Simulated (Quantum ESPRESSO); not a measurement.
Consider SrAs2O6 (P-31m).

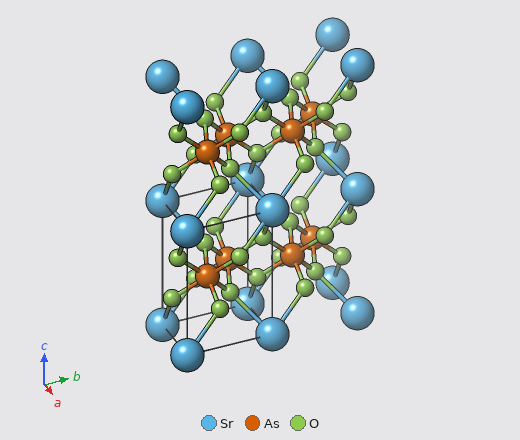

The structure (strontium blue, arsenic orange, oxygen green). 1×2×2 cells are drawn. Some periodic images of atoms are drawn too.

```cif
data_structure
_symmetry_space_group_name_H-M 'P 1'
_symmetry_Int_Tables_number 1
_cell_length_a 4.8785
_cell_length_b 4.8785
_cell_length_c 5.4511
_cell_angle_alpha 90.000
_cell_angle_beta 90.000
_cell_angle_gamma 120.000
_cell_volume 112.35
loop_
_atom_site_label
_atom_site_type_symbol
_atom_site_fract_x
_atom_site_fract_y
_atom_site_fract_z
_atom_site_occupancy
Sr1 Sr 0.00000 0.00000 0.00000 1
As2 As 0.66667 0.33333 0.50000 1
As3 As 0.33333 0.66667 0.50000 1
O4 O 0.61645 0.00000 0.69060 1
O5 O 0.38355 0.00000 0.30940 1
O6 O 0.61645 0.61645 0.30940 1
O7 O 0.38355 0.38355 0.69060 1
O8 O 0.00000 0.38355 0.30940 1
O9 O 0.00000 0.61645 0.69060 1
```

Absorber: atom 2, with 6 O at 1.84 Å (distorted octahedral, site symmetry 32). Method: Quantum ESPRESSO XSpectra, LDA, full core hole (charged cell), 9-atom cell with 4.9 Å between holes, 4×4×4 k points, dipole transitions, Lorentzian half width 1.07 eV up to 4 eV, rising linearly to 1.75 eV at 25 eV (not a setting of the program: the run's 0.4 eV curve was folded afterwards with a further Lorentzian).

Q: Where do the maxima of the As K edge fall?

Main maxima up to 30 eV above the zero (height): 5.2 eV (3.59) and 29.2 eV (0.58). A K edge sees empty p states on the absorber. 

The As K spectrum (energy from the lowest empty level; intensity scaled to a mean of 1 over the first 20 eV; folded afterwards to Lorentzian half width 1.07 eV up to 4 eV, rising linearly to 1.75 eV at 25 eV; the points at xe0, where the cut of filled states can leave a spike, are interpolated; polarised curves are means over the symmetry-equivalent atoms):

| E (eV) | isotropic | ε ⊥ c | ε ∥ c |
| --- | --- | --- | --- |
| -2.0 | 0.12 | 0.12 | 0.13 |
| -0.5 | 0.19 | 0.18 | 0.19 |
| 1.0 | 0.32 | 0.32 | 0.33 |
| 2.5 | 0.70 | 0.68 | 0.75 |
| 4.0 | 2.18 | 2.07 | 2.41 |
| 5.5 | 3.49 | 3.61 | 3.27 |
| 7.0 | 1.96 | 2.10 | 1.67 |
| 8.5 | 1.23 | 1.14 | 1.42 |
| 10.0 | 0.82 | 0.72 | 1.01 |
| 11.5 | 0.54 | 0.56 | 0.51 |
| 13.0 | 0.45 | 0.49 | 0.35 |
| 14.5 | 0.39 | 0.42 | 0.32 |
| 16.0 | 0.41 | 0.44 | 0.35 |
| 17.5 | 0.40 | 0.39 | 0.41 |
| 19.0 | 0.36 | 0.34 | 0.41 |
| 20.5 | 0.36 | 0.34 | 0.39 |
| 22.0 | 0.37 | 0.35 | 0.39 |
| 23.5 | 0.38 | 0.38 | 0.39 |
| 25.0 | 0.41 | 0.42 | 0.40 |
| 26.5 | 0.45 | 0.48 | 0.41 |
| 28.0 | 0.54 | 0.57 | 0.46 |
| 29.5 | 0.58 | 0.60 | 0.53 |
| 31.0 | 0.51 | 0.51 | 0.51 |

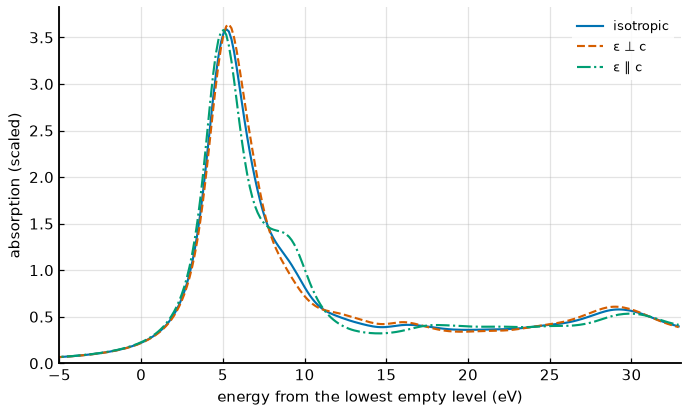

The As K edge.

The holes are only 4.9 Å apart, so the shape is probably not converged with cell size; no larger cell was run here. The structure is a computed Materials Project entry and may be a hypothetical form.

Measured cost of the runs behind these results (LDA, SrAs2O6, 9 atoms, cutoff 47 Ry), all on 4 MPI ranks of Intel Xeon Platinum 8488C (Sapphire Rapids), shared host:

| program | run | k-mesh | core hole | wall time |
| --- | --- | --- | --- | --- |
| Quantum ESPRESSO's pw.x | SCF | 6×6×5 | – | 57 s |
| Quantum ESPRESSO's pw.x | SCF | 4×4×4 | FCH | 19 s |
| Quantum ESPRESSO's xspectra.x | absorption spectrum | 4×4×4 | FCH | 54 s |

Each time is that of one step. Some steps read the files of earlier runs, which need not all be listed here.

[Banner, clock and machine lines of the logs are left out without a mark of their own.]

[Logs are printed without paths, hosts, clocks, repeated set-up lines and the standing remarks that a program may print on its own settings, such as how far it seeks lower states.]

[Hosts, paths, dates, database ids (printed as entryN), source tags and the programs' standing remarks are cut or masked in the printed files.]

[Lists of maxima count a maximum above −3 eV only where it reaches 4 % of the highest in the window and stands out from its surroundings by 2 % of it (1.5 % where it reaches 55 %); shoulders and weaker maxima are passed over, and of the rest the first, up to two pre-edge ones and the few strongest are named.]

[This study's Quantum ESPRESSO runs used version 7.5.]
